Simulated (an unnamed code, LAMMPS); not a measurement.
## Glassy CaAl2Si2O8 (91 atoms) in motion

Aim: follow glassy CaAl2Si2O8 (91 atoms) for a short time with forces from DFT, then look at structure and electrons in the last frame.

Calculated with the unnamed code; Kohn-Sham DFT, PBE, PAW (set soft_2), plane waves.

**Experiments to compare with.** A Ca0.25Al0.5Si0.5O2 glass plate was measured by high-energy x-ray diffraction at 20 K and the Si-O distance was fitted in the PDF (“Polyhedral units and network connectivity in calcium aluminosilicate glasses from high-energy x-ray diffraction”, 2000, arxiv:cond-mat/0007490): nearest Si–O distance 1.6 Å; number of O about Si 3.85; nearest Al–O distance 1.75 Å; number of O about Al 4; nearest Ca–O distance 2.36 Å (by high-energy XRD, Gaussian fit to PDF); number of O about Ca 5.2 (by high-energy XRD, Gaussian fit to PDF).

### Step 1. The starting structure

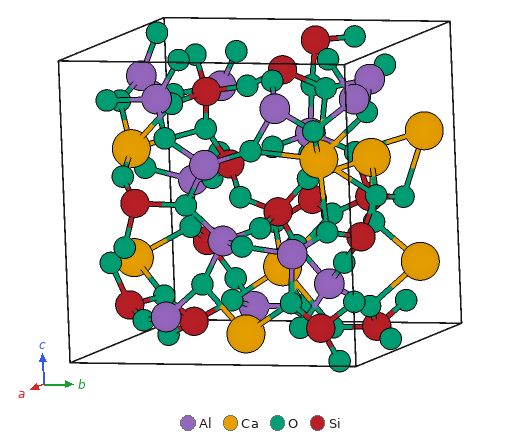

The starting structure, seen slightly off an axis (aluminium purple, calcium orange, oxygen teal, silicon red). Bonds to atoms that aren't drawn are left out. Some periodic images of atoms are drawn too.

The cell holds 91 atoms: 14 Al, 7 Ca, 56 O and 14 Si. Its edges and angles: a = 10.609 Å, b = 10.609 Å, c = 10.609 Å, α = 90.0°, β = 90.0°, γ = 90.0°. 91 atoms (14 Al, 7 Ca, 56 O, 14 Si) placed at random at 2.71 g/cm³, melted at 4500 K for 20 ps at fixed volume with the Morse and Coulomb pair potential with partial charges (Pedone, Malavasi, Menziani, Cormack and Segre, J. Phys. Chem. B 110, 11780 (2006)). Quenched from 4500 K to 300 K at 10 K/ps and fixed volume, held 5 ps.

Limits known from the start: The quench rate of 10 K/ps is orders of magnitude faster than experiment, which tends to freeze in extra defects. The network of bonds at the start is that of the classical potential that made the cell. Only the Γ point is sampled, in a cell whose shortest periodic width is 11 Å.

### Step 2. The classical run that made the cell

A classical potential supplies the starting structure, since it reaches far longer times than DFT.

This step: classical MD, Morse and Coulomb pair potential with partial charges (Pedone, Malavasi, Menziani, Cormack and Segre, J. Phys. Chem. B 110, 11780 (2006)) (LAMMPS 22 Jul 2025 - Update 4).

File in.lmp:

```
# melt-quench of Al14Ca7O56Si14
units metal
atom_style charge
boundary p p p
region box block 0 10.6093 0 10.6093 0 10.6093
create_box 4 box
mass 1 26.9815   # Al
mass 2 40.0780   # Ca
mass 3 15.9990   # O
mass 4 28.0850   # Si
create_atoms 1 random 14 885975 NULL overlap 1.5 maxtry 2000
create_atoms 2 random 7 885982 NULL overlap 1.5 maxtry 2000
create_atoms 3 random 56 885989 NULL overlap 1.5 maxtry 2000
create_atoms 4 random 14 885996 NULL overlap 1.5 maxtry 2000
pair_style hybrid/overlay pedone 5.5 coul/long 8.0
pair_coeff * * coul/long
pair_coeff 1 3 pedone 0.361581 1.900442 2.164818 0.9   # Al-O
pair_coeff 2 3 pedone 0.030211 2.241334 2.923245 5   # Ca-O
pair_coeff 3 3 pedone 0.042395 1.379316 3.618701 22   # O-O
pair_coeff 3 4 pedone 0.340554 2.006700 2.100000 1   # Si-O
set type 1 charge 1.8
set type 2 charge 1.2
set type 3 charge -1.2
set type 4 charge 2.4
kspace_style pppm 1.0e-4
neigh_modify delay 0 every 1 check yes
thermo_style custom step time temp pe press density
thermo_modify norm yes
timestep 0.002
thermo 100
min_style cg
minimize 1e-4 1e-4 200 2000
reset_timestep 0
velocity all create 4500 885976 mom yes dist gaussian
# [... 11 lines left out ...]
fix md all nvt temp 4500 300 0.2
run 210000 post no
unfix md
thermo 1250
fix md all nvt temp 300 300 0.2
run 2500 post no
unfix md
write_dump all custom glass.dump id type xs ys zs modify sort id
```

Launch:

```console
lmp -in in.lmp -log none -nocite
```

Numbers of over 12 decimals in the logs are rounded to 6 here.

The log of the run:

```text
LAMMPS (22 Jul 2025 - Update 4)
Created orthogonal box = (0 0 0) to (10.6093 10.6093 10.6093)
Created 14 atoms
Created 7 atoms
Created 56 atoms
Created 14 atoms
PPPM initialization ...
  G vector (1/distance) = 0.38490072
  grid = 12 12 12
  estimated relative force accuracy = 5.0116827e-05
   Step          Time           Temp          PotEng         Press         Density
         0   0              0             -0.57601283     728244.11      2.7080004
        84   0.168          0             -14.37855      -6481.9818      2.7080004
Minimization stats:
  Stopping criterion = energy tolerance
[... 17 lines left out ...]
[... 1 line left out ...]
   Step          Time           Temp          PotEng         Press         Density
[... 12 lines left out ...]
   Step          Time           Temp          PotEng         Press         Density
    221000   442            285.32007     -14.488594     -70.046739      2.7080004
    221250   442.5          362.25298     -14.486388     -17706.161      2.7080004
    222500   445            357.40038     -14.488881     -9285.7549      2.7080004
    223500   447            340.81178     -14.4909       -11646.566      2.7080004
```

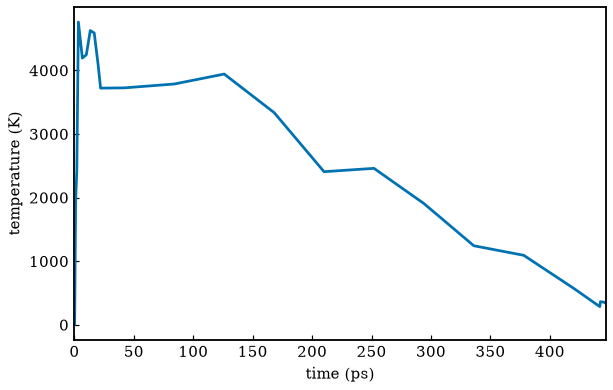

Temperature, plotted against time.

### Step 3. Single point at the start

A single point comes first, to see the forces before anything moves.

File input.yaml:

```yaml
crystal:
  lattice:
    - [10.6093, 0.0, 0.0]
    - [0.0, 10.6093, 0.0]
    - [0.0, 0.0, 10.6093]
  atoms:
    - { symbol: Al, position: [0.8551, 0.97511, 0.86452] }
    - { symbol: Al, position: [0.92946, 0.76534, 0.35913] }
    - { symbol: Al, position: [0.06229, 0.21441, 0.78602] }
    - { symbol: Al, position: [0.86052, 0.28995, 0.1355] }
    - { symbol: Al, position: [0.12728, 0.32407, 0.06604] }
    - { symbol: Al, position: [0.29843, 0.02504, 0.85049] }
    - { symbol: Al, position: [0.81215, 0.48107, 0.38252] }
    - { symbol: Al, position: [0.49354, 0.72802, 0.19837] }
    - { symbol: Al, position: [0.84468, 0.27991, 0.85457] }
    - { symbol: Al, position: [0.20973, 0.57549, 0.655] }
    - { symbol: Al, position: [0.89423, 0.71102, 0.83523] }
    - { symbol: Al, position: [0.92739, 0.46964, 0.64989] }
    - { symbol: Al, position: [0.56442, 0.92302, 0.88849] }
    - { symbol: Al, position: [0.19971, 0.15588, 0.49315] }
    - { symbol: Ca, position: [0.62465, 0.10257, 0.65682] }
    - { symbol: Ca, position: [0.86973, 0.57042, 0.08413] }
    - { symbol: Ca, position: [0.40579, 0.85879, 0.60575] }
    - { symbol: Ca, position: [0.70614, 0.78749, 0.64253] }
    - { symbol: Ca, position: [0.30018, 0.49412, 0.22372] }
    - { symbol: Ca, position: [0.08258, 0.92635, 0.64838] }
    - { symbol: Ca, position: [0.35246, 0.9963, 0.25555] }
    - { symbol: O, position: [0.29763, 0.31246, 0.11072] }
    - { symbol: O, position: [0.16829, 0.08581, 0.77124] }
    - { symbol: O, position: [0.07326, 0.51827, 0.56548] }
    - { symbol: O, position: [0.59436, 0.82046, 0.28399] }
    - { symbol: O, position: [0.2596, 0.01134, 0.5401] }
    - { symbol: O, position: [0.85978, 0.60758, 0.68851] }
    - { symbol: O, position: [0.18162, 0.62995, 0.38434] }
    - { symbol: O, position: [0.8243, 0.14362, 0.59324] }
    - { symbol: O, position: [0.93108, 0.75536, 0.1975] }
    - { symbol: O, position: [0.93639, 0.59318, 0.38345] }
    - { symbol: O, position: [0.54731, 0.76165, 0.85351] }
    - { symbol: O, position: [0.56311, 0.64608, 0.06151] }
    - { symbol: O, position: [0.26357, 0.86559, 0.89221] }
    - { symbol: O, position: [0.31677, 0.26651, 0.51825] }
    - { symbol: O, position: [0.132, 0.85867, 0.09359] }
    - { symbol: O, position: [0.97694, 0.99394, 0.21076] }
    - { symbol: O, position: [0.12803, 0.29674, 0.91067] }
    - { symbol: O, position: [0.94372, 0.34015, 0.73951] }
    - { symbol: O, position: [0.25646, 0.64562, 0.01867] }
    - { symbol: O, position: [0.79614, 0.8408, 0.41371] }
    - { symbol: O, position: [0.10742, 0.40003, 0.34425] }
    - { symbol: O, position: [0.10181, 0.48424, 0.06748] }
    - { symbol: O, position: [0.70415, 0.9609, 0.80023] }
    - { symbol: O, position: [0.52973, 0.68079, 0.55092] }
    - { symbol: O, position: [0.45704, 0.00632, 0.79061] }
    - { symbol: O, position: [0.38486, 0.82647, 0.10995] }
    - { symbol: O, position: [0.47184, 0.28179, 0.94855] }
    - { symbol: O, position: [0.6101, 0.97901, 0.03579] }
    - { symbol: O, position: [0.91552, 0.85062, 0.76469] }
    - { symbol: O, position: [0.926, 0.17891, 0.37291] }
    - { symbol: O, position: [0.32488, 0.48422, 0.6243] }
    - { symbol: O, position: [0.6686, 0.03162, 0.28374] }
    - { symbol: O, position: [0.59707, 0.94269, 0.50811] }
    - { symbol: O, position: [0.57142, 0.49646, 0.86236] }
    - { symbol: O, position: [0.86135, 0.37428, 0.50588] }
    - { symbol: O, position: [0.48303, 0.31226, 0.70569] }
    - { symbol: O, position: [0.21202, 0.73044, 0.59377] }
    - { symbol: O, position: [0.75274, 0.17075, 0.10772] }
    - { symbol: O, position: [0.31777, 0.09266, 0.99651] }
    - { symbol: O, position: [0.89728, 0.90475, 0.00203] }
    - { symbol: O, position: [0.68813, 0.2744, 0.81654] }
    - { symbol: O, position: [0.06133, 0.83709, 0.42591] }
    - { symbol: O, position: [0.14909, 0.56381, 0.80424] }
    - { symbol: O, position: [0.31625, 0.82627, 0.37957] }
    - { symbol: O, position: [0.50408, 0.43211, 0.48297] }
    - { symbol: O, position: [0.49554, 0.14923, 0.15178] }
    - { symbol: O, position: [0.4619, 0.60624, 0.31964] }
    - { symbol: O, position: [0.82938, 0.40986, 0.24038] }
    - { symbol: O, position: [0.75872, 0.65475, 0.90738] }
    - { symbol: O, position: [0.05576, 0.19627, 0.56386] }
    - { symbol: O, position: [0.01105, 0.66853, 0.94747] }
    - { symbol: O, position: [0.91407, 0.13137, 0.8583] }
    - { symbol: O, position: [0.15415, 0.12265, 0.33103] }
    - { symbol: O, position: [0.68849, 0.56641, 0.40766] }
    - { symbol: O, position: [0.8685, 0.37087, 0.98871] }
    - { symbol: O, position: [0.0246, 0.22501, 0.1427] }
    - { symbol: Si, position: [0.02234, 0.13034, 0.26642] }
    [... 7 atom lines left out ...]
    - { symbol: Si, position: [0.26272, 0.80156, 0.0254] }
    - { symbol: Si, position: [0.91492, 0.21659, 0.51854] }
    - { symbol: Si, position: [0.20261, 0.772, 0.44604] }
    - { symbol: Si, position: [0.40918, 0.36403, 0.57853] }
    - { symbol: Si, position: [0.55419, 0.34606, 0.83907] }
    - { symbol: Si, position: [0.54539, 0.5776, 0.44217] }
kpoints:
  mp_grid: { grid: [1, 1, 1] }
hamiltonian:
  xc: pbe
scf:
  occupations: { method: fermi_dirac, width: 0.05 }
output:
  forces: true
  stress: true
```

Launch:

```console
dft run input.yaml --threads 4 --pin off --max-ram 8192MiB --backend cpu --events-out ev --progress --plain --runs-dir out
```

The log of the run:

```text
Engine: dft, aarch64-unknown-linux-gnu
Pseudopotentials: kind: paw
Pseudopotential: Al, paw, valence charge 3, recommended cutoff 420 eV (normal), Al.paw
Pseudopotential: Ca, paw, valence charge 10, recommended cutoff 420 eV (normal), Ca.paw
Pseudopotential: O, paw, valence charge 6, recommended cutoff 420 eV (normal), O.paw
Pseudopotential: Si, paw, valence charge 4, recommended cutoff 420 eV (normal), Si.paw
[... 5 lines on functional and potentials left out ...]
Crystal: 91 atoms, lattice volume = 1194.154 Å³
Basis set: ecut = 420 eV, 23439 PW (Γ), exchange–correlation on 144×144×144 points (8 copies of the dense FFT grid, shifted against one another)
Bands: 343, of which v1, the nominal top of the filled ones, is band 252 counted from 1 (251 counted from 0)
Symmetry: 1 space group operations
Space group: P1 (ITA 1), of the structure as read, at distance tolerance 1.1e-4 Å
k-points: 1
[... 9 lines on functional and potentials left out ...]
Initial density: superposition of atomic densities (neutral atoms: chi_scale 0, normalization atom), corrected by the library's trained network
Initial wavefunctions: pseudopotential atomic-orbital guess
Functional: x = pbe(κ = 0.804, μ = 0.219515), c = pbe(β = 0.066725)
SCF iter   1: F=—  HF=-61034.871018 eV  |F-HF|=—  |Δ(HF+E_count)|=         —  Δρ=2.11e-3  dr2=7.10e-2  ethr=1.77e-3  ⟨swp⟩=7.0  Hψ=1663  notcnv=0  defer=68
preconditioner: auto → Resta (q_TF=auto, 2.363 Å⁻¹)  ε∞=3.3  [insulator: Δε(μ)=3.331 eV  Ē_g=15.649 eV  σ=0.050 eV  W_gap=1.00  n_scr=250 (ndim 8)  ℏωp=23.8 eV  f_vac=0.114  D(μ)=0.00/eV (n_scr^D=0)  ε∞_Penn≈3.3]
SCF iter   2: F=—  HF=-61034.874315 eV  |F-HF|=—  |Δ(HF+E_count)|=   3.30e-3  Δρ=1.18e-3  dr2=1.73e-2  ethr=1.41e-5  ⟨swp⟩=2.0  Hψ=640  notcnv=0  defer=74
SCF iter   3: F=—  HF=-61034.876412 eV  |F-HF|=—  |Δ(HF+E_count)|=   2.10e-3  Δρ=5.05e-4  dr2=4.91e-3  ethr=3.44e-6  ⟨swp⟩=2.0  Hψ=434  notcnv=0  defer=23
automatic band count: iteration 3 solves 292 bands in place of 343: the levels show a gap, and the empty bands left out lie too high to hold charge; the band table lists the bands solved (type scf.n_extra_bands for more)
SCF iter   4: F=—  HF=-61034.877095 eV  |F-HF|=—  |Δ(HF+E_count)|=   6.83e-4  Δρ=1.99e-4  dr2=5.45e-4  ethr=9.74e-7  ⟨swp⟩=3.0  Hψ=430  notcnv=0  defer=23
SCF iter   5: F=—  HF=-61034.877109 eV  |F-HF|=—  |Δ(HF+E_count)|=   1.41e-5  Δρ=1.05e-4  dr2=1.41e-4  ethr=1.08e-7  ⟨swp⟩=2.0  Hψ=434  notcnv=0  defer=23
SCF iter   6: F=—  HF=-61034.877110 eV  |F-HF|=—  |Δ(HF+E_count)|=   1.39e-6  Δρ=5.20e-5  dr2=3.20e-5  ethr=2.81e-8  ⟨swp⟩=3.0  Hψ=444  notcnv=0  defer=23
SCF iter   7: F=—  HF=-61034.878787 eV  |F-HF|=—  |Δ(HF+E_count)|=   1.68e-3  Δρ=1.50e-5  dr2=2.74e-6  ethr=6.35e-9  ⟨swp⟩=2.0  Hψ=528  notcnv=0  defer=32
SCF iter   8: F=—  HF=-61034.878788 eV  |F-HF|=—  |Δ(HF+E_count)|=   1.24e-6  Δρ=9.29e-6  dr2=9.56e-7  ethr=5.44e-10  ⟨swp⟩=2.0  Hψ=477  notcnv=0  defer=32
SCF iter   9: F=-61034.878788 eV  HF=-61034.878788 eV  |F-HF|=2.05e-8  |Δ(HF+E_count)|=   1.60e-7  Δρ=2.06e-6  dr2=5.55e-8  ethr=1.98e-11  ⟨swp⟩=3.0  Hψ=1227  notcnv=0
SCF 1 converged in 9 iterations: F = -61034.878788 eV  dr2 = 5.55e-8
  greatest PAW one-centre occupation: 0.995 electrons in one spin orbital (limit 2), on the Ca atom at site 14 (counted from 0), in its partial waves of l = 0
SCF converged after 9 iterations
Free energy (F): -61034.878788 eV
Harris-Foulkes:  -61034.878788 eV  (|F-HF|=2.05e-8)
Internal energy: -61034.878788 eV  (E = F + TS)
E sigma→0 (E₀):  -61034.878788 eV
Fermi energy:    6.474898 eV
--- Per-component energies (eV) ---
  E_band       = -2388.424703
  E_kinetic    = 12951.585339
  E_local      = -33297.941934  (includes V_loc(G=0)·N_el)
  E_nonlocal   = 3623.028765
  E_hartree    = 12276.661976
  E_xc         = -6489.753738
  E_vxc        = -7619.497328  (∫ρ·V_xc dr)
  E_paw        = -28637.476917  (= ΣΔE_a)
  E_vpaw       = -2599.061850  (= ΣTr[D̂ρ^β])
  E_aug_tail   = 0.142454  (compensation charges beyond the density's cutoff)
  E_ewald      = -21461.124732
  E_smearing   = -0.000000  (= −TS)
  E_closure    = -0.000000  (closes the sum)
  Σ components = -61034.878788   (vs F -61034.878788, Δ=0.00e0)
--- Forces (eV/Å), atoms counted from 1 ---
  atom   1  Al     0.17195240     0.53121294    -0.20931070
  atom   2  Al    -0.30714884    -0.15627023     0.56288117
  atom   3  Al     0.77559703    -0.66893907     0.65980885
  atom   4  Al    -1.04551218     0.36868406    -0.93456757
  atom   5  Al     1.51089051    -0.49840014    -1.47398496
  atom   6  Al    -0.04725976    -0.01052213    -0.07366132
  atom   7  Al     1.40851609    -2.45067251    -0.13205492
  atom   8  Al     1.35730381    -0.60267243    -0.31451759
  atom   9  Al    -1.15032932     0.54490430     1.50238985
  atom  10  Al    -2.39715753     0.92862329     0.66585004
  atom  11  Al     0.58213381    -2.96346062    -0.32929187
  atom  12  Al     0.29557988     0.45626118    -2.02690908
  atom  13  Al     0.76256989     0.33577933     0.10373448
  atom  14  Al     0.71436798    -0.54135641    -0.32389782
[...]
atom  90  Si     0.55744672     0.00666640    -0.74203617
  atom  91  Si    -0.98523160    -0.05839568     1.81201125
  max |Σ_I F_I| component: 1.32e-4 eV/Å
--- Stress (GPa, compression-positive) ---
        7.300926       0.886631      -1.978008
        0.886628       5.701445       0.083309
       -1.978016       0.083311       6.508031
  P = ⅓ Tr σ = 6.5035 GPa (65.035 kbar)
```

It took 12 s on 4 threads of Arm Neoverse V1, shared host; peak memory 1.4 GiB.

In the SCF lines HF is the Harris–Foulkes energy and dr2 the Hartree energy of the density residual, in eV; the loop may stop once dr2 is under the threshold and the program's other checks hold. Hψ counts applications of the Hamiltonian.

Numbers from this run:

```
free energy            : -61034.8788 eV
free energy per atom   : -670.7130 eV/atom
SCF cycles             : 9
pressure               : 6.503 GPa
r.m.s. force component : 1.212 eV/Å
longest force          : 6.778 eV/Å
Fermi energy           : 6.475 eV
```

The r.m.s. force component of 1.2 eV/Å and the pressure of 6.5 GPa set the starting point.

Neighbours are counted within 2.19 Å (O-Al), 2.12 Å (O-Si), 2.93 Å (O-Ca).

Length of the force by element and coordination:

| element | coordination | atoms | mean length of the force (eV/Å) | spread | least | most |
| --- | --- | --- | --- | --- | --- | --- |
| Al | all | 14 | 1.58 | 0.876 | 0.0881 | 3.04 |
| Ca | all | 7 | 0.798 | 0.289 | 0.285 | 1.18 |
| Ca | 4 | 1 | 0.906 | 0 | 0.906 | 0.906 |
| Ca | 5 | 1 | 0.507 | 0 | 0.507 | 0.507 |
| Ca | 6 | 4 | 0.785 | 0.329 | 0.285 | 1.18 |
| Ca | 7 | 1 | 1.04 | 0 | 1.04 | 1.04 |
| O | all | 56 | 1.84 | 1.07 | 0.664 | 6.78 |
| O | 2 | 22 | 2.12 | 1.34 | 0.785 | 6.78 |
| O | 3 | 28 | 1.63 | 0.821 | 0.664 | 3.98 |
| O | 4 | 6 | 1.78 | 0.728 | 0.917 | 2.73 |
| Si | all | 14 | 2.35 | 1.18 | 0.928 | 5.38 |

[end of part 1 of 3]

[Logs are printed without paths, hosts, clocks, repeated set-up lines and the standing remarks that a program may print on its own settings, such as how far it seeks lower states.]

[Hosts, paths, dates, database ids (printed as entryN), source tags and the programs' standing remarks are cut or masked in the printed files.]
